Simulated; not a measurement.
**CsPbCl3: symmetry broken, then relaxed**

Aim: for CsPbCl3, disturb the structure and relax it again and break the symmetry and see whether a relaxation comes back.

Method: DFT PBE, scalar-relativistic, plane waves, PAW.

1 further run of the same task is left out (set aside as unsound or not needed).

### 1 The starting structure

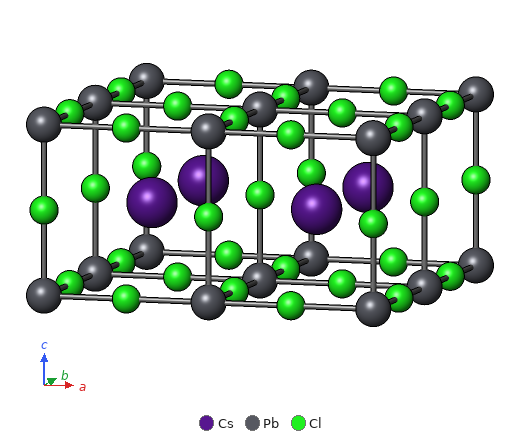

The starting structure, seen slightly off an axis (caesium purple, lead dark grey, chlorine green). 2×2×1 cells are drawn. Atoms on the faces are drawn again on the opposite ones.

Coordinates:

```xyz
5
Lattice="4.0556 2.3415 3.3127 -4.0556 2.3415 3.3127 0.0000 -4.6830 3.3127" Properties=species:S:1:pos:R:3 pbc="T T T"
Cs    0.0000    0.0000    4.9690
Pb    0.0000    0.0000    0.0000
Cl    2.0278    1.1708    1.6563
Cl    0.0000   -2.3415    1.6563
Cl   -2.0278    1.1708    1.6563
```

It goes back to an entry of the Materials Project, which need not be the stable form.

It is the result of an earlier relaxation at this level (volume 37.75 Å³/atom; gap on the mesh: 2.21 eV).

### 2 The reference cell

The reference gives a free energy of -20823.3413 eV, pressure -0.01 GPa, largest force 0.000 eV/Å and gap on the mesh 2.21 eV. It was computed beforehand with the settings of the runs below.

### 3 Breaking the symmetry

Atom 3 moved 1.20 Å. Displacements in the unstrained cell, with the mean shift removed:

```tsv
atom	ux (Å)	uy (Å)	uz (Å)
Cs1	0.074	-0.007	-0.228
Pb2	0.074	-0.007	-0.228
Cl3	-0.298	0.027	0.912
Cl4	0.074	-0.007	-0.228
Cl5	0.074	-0.007	-0.228
```

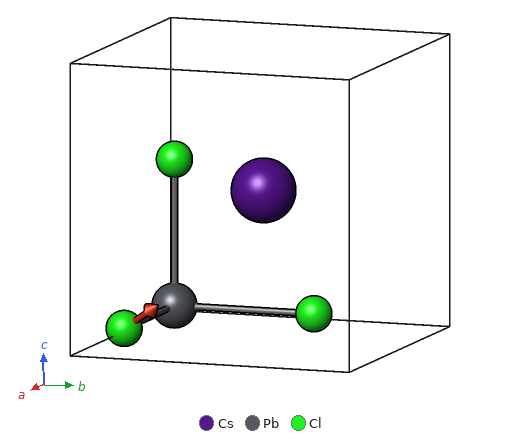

The displacements as arrows, enlarged. Each atom of the cell is drawn once.

### 4 The disturbed cell, one point

input.yaml reads:

```yaml
crystal:
  lattice:
    - [4.0556091459, 2.3415070321, 3.3126565719]
    - [-4.0556091459, 2.3415070321, 3.3126565719]
    - [0.0, -4.6830140642, 3.3126565719]
  atoms:
    - { symbol: Cs, position: [0.4857465418, 0.4673861686, 0.4780239773] }
    - { symbol: Pb, position: [-0.0142534582, -0.0326138314, -0.0219760227] }
    - { symbol: Cl, position: [0.5570138329, 0.1304553255, 0.0879040907] }
    - { symbol: Cl, position: [-0.0142534582, -0.0326138314, 0.4780239773] }
    - { symbol: Cl, position: [-0.0142534582, 0.4673861686, -0.0219760227] }
basis:
  ecutwfc: 420
kpoints:
  mp_grid: { grid: [6, 6, 6] }
hamiltonian:
  xc: pbe
scf:
  occupations: { method: gaussian, width: 0.05 }
output:
  forces: true
  stress: true
  eigenvalues: true
```

Run with:

```console
$ dft run input.yaml --threads 1 --pin off --max-ram 2560MiB --backend cpu --events-out ev --progress --plain --runs-dir out
```

What it wrote, shortened:

```text
Warning: RAYON_NUM_THREADS=1 ignored (pool sized by the plan → 1); use --threads N
[...]
Pseudopotentials: kind: paw
Pseudopotential: Cs, paw, valence charge 9, recommended cutoff 420 eV (normal), Cs.paw
Pseudopotential: Pb, paw, valence charge 14, recommended cutoff 420 eV (normal), Pb.paw
Pseudopotential: Cl, paw, valence charge 7, recommended cutoff 420 eV (normal), Cl.paw
Functional definition: PBE
[...]
Crystal: 5 atoms, lattice volume = 188.747 Å³
Basis set: ecut = 420 eV, 3743 PW (Γ), exchange–correlation on 80×80×80 points (8 copies of the dense FFT grid, shifted against one another)
Bands: 27, of which v1, the nominal top of the filled ones, is band 22 counted from 1 (21 counted from 0)
Symmetry: 1 space group operations
[...]
SCF converged after 6 iterations
Free energy (F): -20822.781514 eV
[...]
E sigma→0 (E₀):  -20822.781514 eV
Fermi energy:    3.899720 eV
[...]
--- Forces (eV/Å), atoms counted from 1 ---
  atom   1  Cs    -0.42498647    -0.34494670     0.59889874
  atom   2  Pb     0.00346922     0.05671595     0.41702106
  atom   3  Cl     0.26904250     0.02173409    -1.47947613
  atom   4  Cl     0.16489734    -0.12158520     0.12461255
  atom   5  Cl    -0.01237571     0.38809826     0.33890983
[...]
--- Stress (GPa, compression-positive) ---
        0.459865       0.136699      -0.641188
        0.136699       0.994664      -0.234229
       -0.641189      -0.234229       1.687798
  P = ⅓ Tr σ = 1.0474 GPa (10.474 kbar)
--- Band table (eV; the first three rows and the last of 112) ---
[... band rows left out ...]
[...]
```

It took 23 s on 1 thread of Intel Xeon 6975P-C (Granite Rapids), shared host; peak memory 0.73 GiB.

### 5 Relaxing from there

Edit input.yaml of step 4 so:

```diff
@@ -23 +23,5 @@
   eigenvalues: true
+relax:
+  adjacent_minimum: "off"
+  f_tol: 0.01
+  max_steps: 80
```

Run with:

```console
$ dft run input.yaml --threads 1 --pin off --max-ram 2560MiB --backend cpu --events-out ev --progress --plain --runs-dir out
```

What it wrote, shortened:

```text
Warning: output.stress: scf.convergence.dr2_threshold = 1e-7 eV (the SCF's general default) is looser than the 5e-10 eV advised for a printed stress (1e-10 eV for each atom of the cell: 5). What an SCF threshold leaves in a stress goes as its square root, and in the free energy as the [...]
Warning: RAYON_NUM_THREADS=1 ignored (pool sized by the plan → 1); use --threads N
[...]
Pseudopotentials: kind: paw
Pseudopotential: Cs, paw, valence charge 9, recommended cutoff 420 eV (normal), Cs.paw
Pseudopotential: Pb, paw, valence charge 14, recommended cutoff 420 eV (normal), Pb.paw
[...]
[... band rows left out ...]
[...]
--- Relaxed structure (8 steps of the walk, 8 accepted, 0 SCFs on fresh bases) ---
  F+E_penalty+E_count = -20823.34163165 eV   max|allowed force component| = 1.815e-3 eV/Å
  atoms:
    - { symbol: Cs, position: [0.4913835093548036, 0.47708665276919954, 0.49748331832813675] }
    - { symbol: Pb, position: [-0.00015020265767516546, 0.0003871312146559183, 5.0063343539307514e-5] }
    - { symbol: Cl, position: [0.5001944824115283, 0.011058193082064405, 0.0006077863808066908] }
    - { symbol: Cl, position: [0.0034743242132307672, 0.01037582409477375, 0.5001138945257589] }
    - { symbol: Cl, position: [0.0050978867781123205, 0.5010921987393063, 0.0017449373217583997] }
```

Run time: 3.1 min. Hardware: 1 thread of Intel Xeon 6975P-C (Granite Rapids), shared host; peak memory 0.78 GiB.

Step by step:

| step | energy from step 1 (eV/cell) | largest force component (eV/Å) |
| --- | --- | --- |
| 1 | 0.0000 | 1.4795 |
| 2 | -0.3010 | 0.8907 |
| 3 | -0.4666 | 0.4276 |
| 4 | -0.5360 | 0.1423 |
| 5 | -0.5572 | 0.0289 |
| 6 | -0.5598 | 0.0059 |
| 7 | -0.5601 | 0.0017 |
| 8 | -0.5601 | 0.0018 |

Step 1 is the start.

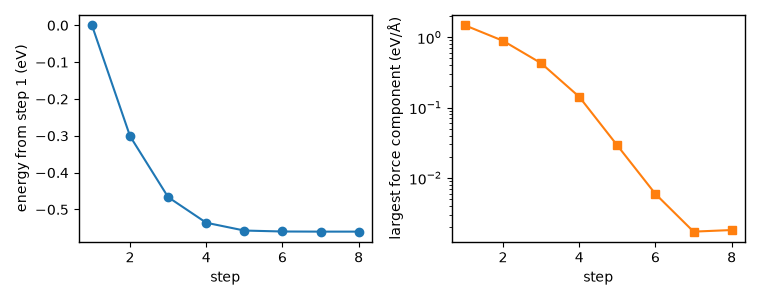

Energy and largest force along the relaxation.

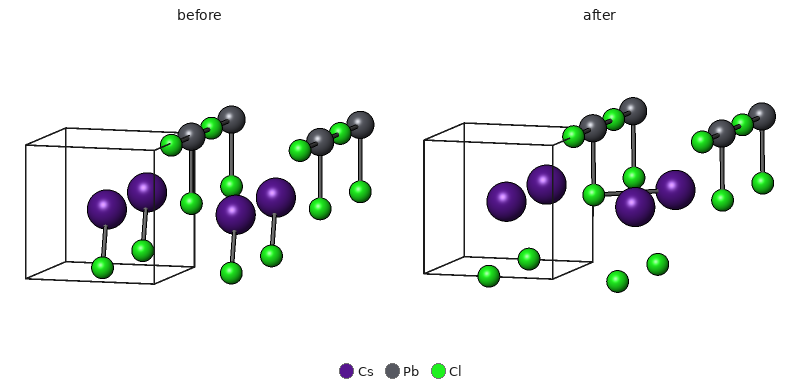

Before and after, at one scale.

### 6 Changed: ecutwfc 400 eV, dispersion d3bj

input.yaml reads:

```yaml
crystal:
  lattice:
    - [4.0556091459, 2.3415070321, 3.3126565719]
    - [-4.0556091459, 2.3415070321, 3.3126565719]
    - [0.0, -4.6830140642, 3.3126565719]
  atoms:
    - { symbol: Cs, position: [0.4913835094, 0.4770866528, 0.4974833183] }
    - { symbol: Pb, position: [-0.0001502027, 0.0003871312, 5.00633e-05] }
    - { symbol: Cl, position: [0.5001944824, 0.0110581931, 0.0006077864] }
    - { symbol: Cl, position: [0.0034743242, 0.0103758241, 0.5001138945] }
    - { symbol: Cl, position: [0.0050978868, 0.5010921987, 0.0017449373] }
basis:
  ecutwfc: "400 eV"
kpoints:
  mp_grid: { grid: [6, 6, 6] }
hamiltonian:
  xc: pbe
  dispersion: d3bj
scf:
  occupations: { method: gaussian, width: 0.05 }
output:
  forces: true
  eigenvalues: true
  stress: true
```

Run with:

```console
$ dft run input.yaml --threads 1 --pin off --max-ram 2560MiB --backend cpu --events-out ev --progress --plain --runs-dir out
```

What it wrote:

```text
Warning: basis.ecutwfc = 400 eV is below the records' recommended 420 eV, and the density's cutoff is lower with it unless basis.ecutrho_ratio is high enough to keep the records' density cutoff: compare with a run at a higher cutoff
Warning: RAYON_NUM_THREADS=1 ignored (pool sized by the plan → 1); use --threads N
Engine: dft, x86_64-unknown-linux-gnu
Pseudopotentials: kind: paw
Pseudopotential: Cs, paw, valence charge 9, recommended cutoff 420 eV (normal), Cs.paw
Pseudopotential: Pb, paw, valence charge 14, recommended cutoff 420 eV (normal), Pb.paw
Pseudopotential: Cl, paw, valence charge 7, recommended cutoff 420 eV (normal), Cl.paw
Functional definition: PBE
  parameter kappa = 0.804
  parameter beta = 0.06672455060314922
  exchange = pbe_x(kappa = kappa, mu = beta*pi^2/3)
  correlation = pbe_c(beta = beta)
Crystal: 5 atoms, lattice volume = 188.747 Å³
Basis set: ecut = 400 eV, 3407 PW (Γ), exchange–correlation on 80×80×80 points (8 copies of the dense FFT grid, shifted against one another)
Bands: 27, of which v1, the nominal top of the filled ones, is band 22 counted from 1 (21 counted from 0)
Symmetry: 1 space group operations
Space group: P1 (ITA 1), of the structure as read, at distance tolerance 5.7e-5 Å
k-points: 112 of 216 (time reversal used)
Non-local potential: Cs, projectors of the file, l = 0: 3, l = 1: 2, l = 2: 2, l = 3: 2
Non-local potential: Pb, projectors of the file, l = 0: 2, l = 1: 2, l = 2: 2, l = 3: 2
Non-local potential: Cl, projectors of the file, l = 0: 2, l = 1: 2, l = 2: 2
PAW form: soft (Blöchl's): semilocal exchange-correlation on the pseudo side does not see the compensation charge
PAW one-centre angular grid: Cs, 194 points (default); XC on 64 Gauss nodes
PAW one-centre angular grid: Pb, 590 points (default); XC on 64 Gauss nodes
PAW one-centre angular grid: Cl, 110 points (default); XC on 64 Gauss nodes
Initial density: superposition of atomic densities (neutral atoms: chi_scale 0, normalization atom), corrected by the library's trained network
Initial wavefunctions: pseudopotential atomic-orbital guess
Functional: x = pbe(κ = 0.804, μ = 0.2195149727645171), c = pbe(β = 0.06672455060314922)
SCF iter   1: F=—  HF=-20824.277982 eV  |F-HF|=—  |Δ(HF+E_count)|=         —  Δρ=5.49e-4  dr2=3.84e-4  ethr=1.77e-3  ⟨swp⟩=7.3  Hψ=15564  notcnv=0
preconditioner: auto → Resta (q_TF=auto, 2.140 Å⁻¹)  ε∞=2.8  [insulator: Δε(μ)=2.231 eV  Ē_g=13.033 eV  σ=0.050 eV  W_gap=1.00  n_scr=26 (ndim 8)  ℏωp=17.5 eV  f_vac=0.091  D(μ)=0.00/eV (n_scr^D=0)  ε∞_Penn≈2.8]
SCF iter   2: F=—  HF=-20824.277031 eV  |F-HF|=—  |Δ(HF+E_count)|=   9.51e-4  Δρ=2.02e-4  dr2=5.25e-5  ethr=8.74e-7  ⟨swp⟩=3.0  Hψ=7128  notcnv=0  defer=21
SCF iter   3: F=—  HF=-20824.277084 eV  |F-HF|=—  |Δ(HF+E_count)|=   5.25e-5  Δρ=9.88e-5  dr2=1.01e-5  ethr=1.19e-7  ⟨swp⟩=2.0  Hψ=5246  notcnv=0  defer=21
SCF iter   4: F=—  HF=-20824.277116 eV  |F-HF|=—  |Δ(HF+E_count)|=   3.21e-5  Δρ=2.33e-5  dr2=9.74e-7  ethr=2.29e-8  ⟨swp⟩=2.5  Hψ=4970  notcnv=0  defer=21
SCF iter   5: F=—  HF=-20824.277118 eV  |F-HF|=—  |Δ(HF+E_count)|=   2.75e-6  Δρ=6.04e-6  dr2=1.06e-7  ethr=2.21e-9  ⟨swp⟩=2.0  Hψ=4652  notcnv=0  defer=21
SCF iter   6: F=-20824.277119 eV  HF=-20824.277119 eV  |F-HF|=4.43e-9  |Δ(HF+E_count)|=   1.26e-7  Δρ=1.09e-6  dr2=2.94e-9  ethr=2.27e-10  ⟨swp⟩=9.4  Hψ=14754  notcnv=0
SCF 1 converged in 6 iterations: F = -20824.277119 eV  dr2 = 2.94e-9
SCF converged after 6 iterations
Free energy (F): -20824.277119 eV
Harris-Foulkes:  -20824.277119 eV  (|F-HF|=4.43e-9)
Internal energy: -20824.277119 eV  (E = F + TS)
E sigma→0 (E₀):  -20824.277119 eV
Fermi energy:    4.203526 eV
--- Per-component energies (eV) ---
  E_band       = -259.680543
  E_kinetic    = 910.570399
  E_local      = -2752.757243  (includes V_loc(G=0)·N_el)
  E_nonlocal   = 465.566406
  E_hartree    = 1041.237628
  E_xc         = -717.276751
  E_vxc        = -625.490607  (∫ρ·V_xc dr)
  E_paw        = -17446.652855  (= ΣΔE_a)
  E_vpaw       = -340.044022  (= ΣTr[D̂ρ^β])
  E_aug_tail   = 0.000333  (compensation charges beyond the density's cutoff)
  E_ewald      = -2324.029060
  E_disp       = -0.935975  (pairwise vdW)
  E_smearing   = -0.000000  (= −TS)
  E_closure    = -0.000000  (closes the sum)
  Σ components = -20824.277119   (vs F -20824.277119, Δ=0.00e0)
--- Forces (eV/Å), atoms counted from 1 ---
  atom   1  Cs    -0.00258459     0.00221023     0.00422215
  atom   2  Pb     0.00263369    -0.00015590    -0.00088342
  atom   3  Cl     0.00090031    -0.00044924    -0.00039696
  atom   4  Cl    -0.00048797    -0.00111223    -0.00145379
  atom   5  Cl    -0.00045395    -0.00050135    -0.00150327
  max |Σ_I F_I| component: 1.53e-5 eV/Å
--- Stress (GPa, compression-positive) ---
       -0.765700      -0.004955      -0.008631
       -0.004955      -0.762593       0.009887
       -0.008631       0.009887      -0.753020
  P = ⅓ Tr σ = -0.7604 GPa (-7.604 kbar)
--- Band table (eV; the first three rows and the last of 112) ---
  k-point 0: bands = ["-17.8992", "-13.4114", "-13.4105", "-13.2539", "-13.2533", "-13.2532", "-11.4296", "-10.7554", "-10.7489", "-4.6905", "-4.6898", "-4.6890", "-3.3446", "-0.9134", "-0.9124", "-0.9087", "0.9809", "0.9850", "0.9874", "1.0635", "1.0663", "1.0666", "6.7856", "7.8739", "7.8817", "8.7134", "8.7266"]
  k-point 1: bands = ["-17.8989", "-13.4106", "-13.3940", "-13.2541", "-13.2536", "-13.2532", "-11.4015", "-10.8120", "-10.7497", "-4.6887", "-4.6865", "-4.6857", "-3.6053", "-0.8954", "-0.8919", "-0.4257", "0.9502", "0.9601", "0.9717", "1.0370", "1.0464", "1.0718", "7.0121", "8.0027", "8.0463", "8.4702", "8.6673"]
  k-point 2: bands = ["-17.8982", "-13.4105", "-13.3589", "-13.2546", "-13.2541", "-13.2532", "-11.3169", "-10.9569", "-10.7489", "-4.6849", "-4.6802", "-4.6791", "-3.9746", "-0.8586", "-0.8539", "0.3088", "0.8852", "0.9106", "0.9423", "1.0031", "1.0077", "1.2813", "6.9140", "7.7835", "8.4201", "8.4575", "8.5518"]
  k-point 111: bands = ["-17.8955", "-13.2983", "-13.2975", "-13.2559", "-13.2554", "-13.2553", "-11.0790", "-11.0777", "-11.0688", "-5.3394", "-4.7327", "-4.7289", "-4.7282", "0.4537", "0.4580", "0.4585", "0.7970", "0.8022", "1.3526", "1.3621", "1.3633", "3.0910", "5.3162", "5.3182", "5.3282", "8.5331", "9.0061"]
```

Wall time 22 s (1 thread of Intel Xeon 6975P-C (Granite Rapids), shared host); peak memory 0.7 GiB.

```tsv
run	ending	energy change	pressure (GPa)	gap (eV)	force (eV/Å)	cycles	time
step 5	converged	0	0.0	2.23	0.00	-	3.1 min
variant	converged	-187.1 meV/atom (offset of the dispersion model)	-0.8	2.23	0.01	6	22 s
```

Changing the cutoff and dispersion term moves the energy by -187.1 meV/atom, and the pressure goes from 0.0 to -0.8 GPa. The log warns that the cutoff is under what these potentials recommend, so the shift holds truncation error.

### 7 The disturbance

Cell sheared at random, sigma 0.03, atoms nudged by 0.01 Å. Displacements in the unstrained cell, with the mean shift removed:

```tsv
atom	ux (Å)	uy (Å)	uz (Å)
Cs1	-0.004	-0.012	-0.004
Pb2	-0.003	0.003	0.011
Cl3	0.018	0.013	-0.006
Cl4	-0.012	0.001	-0.007
Cl5	0.000	-0.004	0.006
```

Strain (xx, yy, zz, yz, xz, xy; engineering shear): (0.0488, -0.0363, -0.0125, -0.0001, 0.0795, 0.0169).

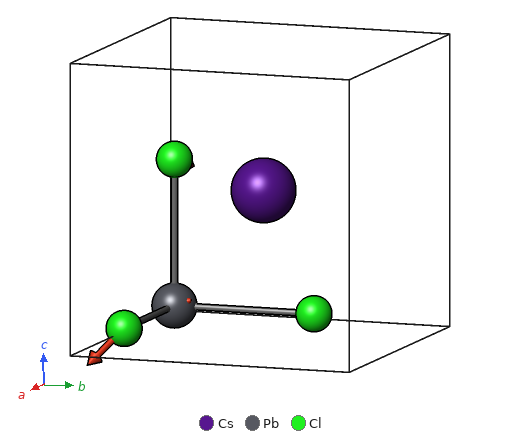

The displacements as arrows, enlarged. Each atom of the cell is drawn once.

### 8 Single point of the disturbed structure

input.yaml reads:

```yaml
crystal:
  lattice:
    - [4.4050917275, 2.290713398, 3.4325059987]
    - [-4.1019676371, 2.2220982862, 3.1098978311]
    - [0.0921396153, -4.5130785229, 3.2713905263]
  atoms:
    - { symbol: Cs, position: [0.4981931815, 0.4991854438, 0.5012941225] }
    - { symbol: Pb, position: [0.0008906694, 0.0016610608, 0.0006610965] }
    - { symbol: Cl, position: [0.5026195887, -0.001909, -0.0024287665] }
    - { symbol: Cl, position: [-0.002067917, 0.0008177282, 0.4992078259] }
    - { symbol: Cl, position: [0.0003644774, 0.5002447672, 0.0012657216] }
basis:
  ecutwfc: 420
kpoints:
  mp_grid: { grid: [6, 6, 6] }
hamiltonian:
  xc: pbe
scf:
  occupations: { method: gaussian, width: 0.05 }
output:
  forces: true
  stress: true
  eigenvalues: true
```

Run with:

```console
$ dft run input.yaml --threads 1 --pin off --max-ram 2560MiB --backend cpu --events-out ev --progress --plain --runs-dir out
```

What it wrote, shortened:

```text
Warning: RAYON_NUM_THREADS=1 ignored (pool sized by the plan → 1); use --threads N
[...]
Pseudopotentials: kind: paw
Pseudopotential: Cs, paw, valence charge 9, recommended cutoff 420 eV (normal), Cs.paw
Pseudopotential: Pb, paw, valence charge 14, recommended cutoff 420 eV (normal), Pb.paw
Pseudopotential: Cl, paw, valence charge 7, recommended cutoff 420 eV (normal), Cl.paw
Functional definition: PBE
[...]
Crystal: 5 atoms, lattice volume = 188.086 Å³
[...]
  atom   2  Pb     0.01166364     0.00540125    -0.03425561
  atom   3  Cl    -0.00707989    -0.00606157     0.00527115
  atom   4  Cl     0.00114093    -0.01277271     0.01265547
  atom   5  Cl    -0.00781358     0.00794454     0.01049371
[...]
--- Stress (GPa, compression-positive) ---
       -0.574438      -0.633181      -1.157311
       -0.633181       1.092590      -0.553105
       -1.157311      -0.553105       0.446025
  P = ⅓ Tr σ = 0.3214 GPa (3.214 kbar)
--- Band table (eV; the first three rows and the last of 112) ---
[... band rows left out ...]
[...]
```

Run time: 21 s. Hardware: 1 thread of Intel Xeon 6975P-C (Granite Rapids), shared host; peak memory 0.73 GiB.

### 9 Variant: n_extra_bands 1, ecutwfc left out

Edit input.yaml of step 8 so:

```diff
@@ -11,4 +11,2 @@
     - { symbol: Cl, position: [0.0003644774, 0.5002447672, 0.0012657216] }
-basis:
-  ecutwfc: 420
 kpoints:
@@ -19,5 +17,6 @@
   occupations: { method: gaussian, width: 0.05 }
+  n_extra_bands: 1
 output:
   forces: true
+  eigenvalues: true
   stress: true
-  eigenvalues: true
```

Run with:

```console
$ dft run input.yaml --threads 1 --pin off --max-ram 2560MiB --backend cpu --events-out ev --progress --plain --runs-dir out
```

What it wrote, shortened:

```text
Warning: RAYON_NUM_THREADS=1 ignored (pool sized by the plan → 1); use --threads N
scf.n_extra_bands = 1 over 22 filled bands (N_el = 44.0): the run solves 23 bands
[...]
Pseudopotentials: kind: paw
Pseudopotential: Cs, paw, valence charge 9, recommended cutoff 420 eV (normal), Cs.paw
Pseudopotential: Pb, paw, valence charge 14, recommended cutoff 420 eV (normal), Pb.paw
Pseudopotential: Cl, paw, valence charge 7, recommended cutoff 420 eV (normal), Cl.paw
[...]
  atom   2  Pb     0.01166433     0.00540219    -0.03425599
  atom   3  Cl    -0.00707952    -0.00606126     0.00527153
  atom   4  Cl     0.00114067    -0.01277272     0.01265554
  atom   5  Cl    -0.00781345     0.00794441     0.01049347
[...]
--- Stress (GPa, compression-positive) ---
       -0.574446      -0.633190      -1.157326
       -0.633190       1.092596      -0.553111
       -1.157326      -0.553111       0.446027
  P = ⅓ Tr σ = 0.3214 GPa (3.214 kbar)
--- Band table (eV; the first three rows and the last of 112) ---
[... band rows left out ...]
[...]
```

It took 20 s on 1 thread of Intel Xeon 6975P-C (Granite Rapids), shared host; peak memory 0.68 GiB.

```tsv
run	ending	energy change	pressure (GPa)	gap (eV)	force (eV/Å)	cycles	time
step 8	converged	0	0.3	1.80	0.04	6	21 s
variant	converged	0.0 meV/atom	0.3	1.80	0.04	6	20 s
```

Energy and cycle count are those of the reference, so the change (band count) left the result and the number of cycles as they were.

(Part 1 of 2 ends here.)
